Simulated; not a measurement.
# Angle-resolved view of four-layer CaHCl, part 3 of 3

Aim: the bands that angle-resolved photoemission would see on four-layer CaHCl, and the vacuum level.

DFT, PBEsol, plane-wave PAW, default files, scalar-relativistic.

So far, gap on the k-mesh (eV): step 3 (relaxation) 3.82.

The database entry behind the starting cell differs from later determinations by our own check (c about 0.4 % long), so it need not match the best structure at ambient conditions.

## Step 4: Layer-resolved bands, DOS and potential (continued)

The intensity has structure finer than the step of the table below, so its rows give means over 2 eV, whole bins alone (the curve runs from -21.6 to 1.46 eV). Peaks (eV: height): Cl K-beta -2.0: 100.0; Cl K-beta, E along x -2.0: 103; Cl K-beta, E along y -2.0: 103; Cl K-beta, E along z -2.0: 93.3, -0.4: 46.9; Cl L2,3 -13.8: 100.0.

Shapes are the site's partial DOS without matrix elements, which overweights lines from ligand s bands. Intensity against emission energy less the core level's binding energy, zero at the valence-band maximum; means over each step; values in % of the unpolarised maximum:

```
emission energy less the core level's binding energy (eV)  Cl K-beta  Cl K-beta, E along x  Cl K-beta, E along y  Cl K-beta, E along z  Cl L2,3
                                                      -20      0.362                 0.383                 0.383                 0.319     1.70
                                                      -18      0.276                 0.288                 0.288                 0.254     2.81
                                                      -16      0.252                 0.256                 0.256                 0.244     11.2
                                                      -14      0.354                 0.357                 0.357                 0.349     70.6
                                                      -12      0.454                 0.458                 0.458                 0.445     16.2
                                                      -10      0.717                 0.725                 0.725                 0.700     3.08
                                                       -8       1.39                  1.41                  1.41                  1.36     1.30
                                                       -6       4.27                  4.32                  4.32                  4.17    0.739
                                                       -4       35.9                  36.2                  36.2                  35.2     1.30
                                                       -2       75.0                  78.0                  78.0                  68.8     1.08
                                                        0       18.9                  15.2                  15.2                  26.2    0.593
```

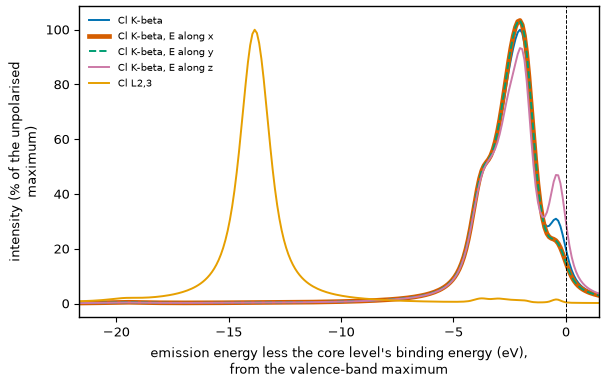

Intensity, plotted against emission energy less the core level's binding energy.

Sums over each group's atoms; left-over states aren't shared out by site. Site centres, by row:

```
       group  element  shell  occupied states  centre of occupied part (eV)  centre up to the window's top (eV)
     layer 1       Cl     3s            1.933                        -13.35                              -13.07
     layer 1       Cl     3p            5.763                        -1.986                              -1.921
     layer 2       Ca     4s           0.3868                        -5.397                              0.4017
     layer 2       Ca     3p            5.934                         -19.7                               -19.7
     layer 2       Ca     4p          0.06157                        -4.688                              -4.529
     layer 3        H     1s            3.318                        -1.337                              -1.238
      middle       Cl     3s            3.841                        -13.81                              -13.61
      middle       Cl     3p            11.49                        -2.559                              -2.512
other layers       Ca     4s            2.873                        -6.007                              -1.267
other layers       Ca     3p            41.42                        -19.59                              -19.59
other layers       Ca     4p           0.5459                         -5.92                              -5.812
other layers       Cl     3s            9.617                        -13.71                               -13.5
other layers       Cl     3p            28.75                        -2.444                              -2.391
other layers        H     1s            9.943                         -1.33                              -1.271
```

Recipe: projected DOS times atomic cross section and asymmetry factor (linear light, 30° from the polarisation), occupied states only, Fermi edge at 300 K, a Lorentzian width of 0.2 eV growing by 0.08 eV per eV of binding energy, and a resolution of 0.2 eV. Each atom is damped by exp[−depth/(λ cos θ)], θ = 75° from the normal, λ from the universal curve. Curves are cut 10 eV under the photon energy, above any shell that the free atom's threshold puts out of reach, or at the lower edge of the window: 11.2 eV at 21.2 eV, 21.7 eV at 40.8 eV, 21.7 eV at 1253.6 eV, 21.7 eV at 1486.7 eV and 21.7 eV at 9251.7 eV. A star in tables and legends marks shells that hold the states left over by the projection (1.6 % of the filled ones), a stand-in for orbitals that the files don't project on. Matrix elements of the solid and inelastic losses aren't modelled, nor non-dipole terms, which matter above 3 keV.

How the area divides among the shells (%):

```
 shell  21.2 eV  40.8 eV  1253.6 eV  1486.7 eV  9251.7 eV
 Cl 3s      0.0     19.9       23.7       26.2       65.7
 Cl 3p     79.4     15.0       19.9       18.6        6.5
 Ca 4s      0.1      0.5        0.6        0.7        2.2
 Ca 3p      0.0     34.5       55.5       54.3       25.6
  H 1s     14.5      7.5        0.1        0.1        0.0
Ca 3d*      6.0     22.7        0.1        0.1        0.0
```

Cross sections used, in Mb an electron:

```
 shell  21.2 eV  40.8 eV  1253.6 eV  1486.7 eV  9251.7 eV
 Cl 3s        -     0.19     0.0018     0.0012     1.4e-5
 Cl 3p      2.7     0.12     6.3e-4     3.8e-4     8.2e-7
 Ca 4s    0.084    0.055     2.4e-4     1.7e-4     2.2e-6
 Ca 3p        -     0.31     0.0018     0.0011     3.2e-6
  H 1s      1.9     0.29     5.4e-6     3.0e-6     6.0e-9
Ca 3d*      3.3      1.6     6.2e-5     3.2e-5     1.3e-8
```

Regions along c: top from 28.8 to 35.8 Å, middle from 16.9 to 22.8 Å.

States with weight above 0.08 nearest the zero at M of the zone, within the window kept, -4.2 to 6.1 eV (levels that the program groups as degenerate share a row):

```
E (eV)  weight, total  weight, top  weight, middle
 -2.58           2.00         0.02            0.02
 -2.51           2.00         0.01            1.00
 -2.29           2.00         0.03            0.98
 -2.21           2.00         0.06            0.03
 -2.12           2.00         0.03            0.92
 -1.71           2.00         0.99            0.00
 -0.84           2.00         0.32            0.42
 -0.76           2.00         0.66            0.17
 -0.65           2.00         0.49            0.23
 -0.54           2.00         0.15            0.58
```

States with weight above 0.08 nearest the zero at X of the zone, within the window kept, -4.2 to 6.1 eV (levels that the program groups as degenerate share a row):

```
E (eV)  weight, total  weight, top  weight, middle
 -2.14           2.00         0.00            1.13
 -2.13           2.00         0.00            0.41
 -2.13           2.00         0.00            0.46
 -2.10           2.00         0.21            0.73
 -1.91           2.00         0.61            0.15
 -1.59           2.00         1.00            0.00
 -0.50           2.00         0.30            0.46
 -0.38           2.00         0.50            0.28
 -0.23           2.00         0.48            0.26
 -0.13           2.00         0.25            0.51
```

The largest force component on a free atom is 0.081 eV/Å. The relaxation held a dispersion term that this run leaves out, so the two needn't agree; the term doesn't enter the levels.

## Step 5: Results

```json
{"ionisation potential": "6.61 eV", "electron affinity (Kohn–Sham)": "2.79 eV"}
```

In words: The valence top of four-layer CaHCl lies 6.61 eV below the vacuum and the lowest empty level 2.79 eV. At 21.2 eV the valence spectrum has its highest listed peaks within 10.8 eV at 0.4 eV (mixed, Cl 3p leading) and 1.9 eV (Cl 3p). At 1486.7 eV the valence spectrum has its highest listed peaks within 13 eV at 0.4 eV (Cl 3p) and 1.9 eV (Cl 3p), and the deeper Ca 3p line at 19.6 eV is higher still (without the spin–orbit splitting that a measurement shows). The shell named is the one with most of the intensity, cross sections included, not always the one with most states there. In the main run, from 1486.7 eV towards hard X-rays the Cl 3s share grows by 39 points, as its cross section falls more slowly with photon energy than those of the shells it gains on. The in-plane lattice is the parent's, not this functional's own, and band edges are sensitive to such strain. The affinity uses the Kohn–Sham gap, which is too small, so the true affinity is lower and the true ionisation potential usually higher.

Run times and hardware (CaHCl, cutoff 420 eV), all on 4 threads of Arm Neoverse N1, shared host:

| run | level | atoms | k-mesh | wall time |
| --- | --- | --- | --- | --- |
| SCF | PBEsol | 6 | 6×6×4 | 1.9 s |
| relaxation of atoms | PBEsol+D3(BJ) | 24 | 6×6×1 | 1.8 min |
| SCF, states at listed k-points and DOS | PBEsol | 24 | 8×8×1 | 1.7 min |

[Logs are printed without paths, hosts, clocks, repeated set-up lines and the standing remarks that a program may print on its own settings, such as how far it seeks lower states.]

[Hosts, paths, dates, database ids (printed as entryN), source tags and the programs' standing remarks are cut or masked in the printed files.]

[Maps of the electrostatic potential energy from the program leave out the sawtooth potential of an applied field or a dipole correction, so their vacuum need not be flat; work functions include it.]
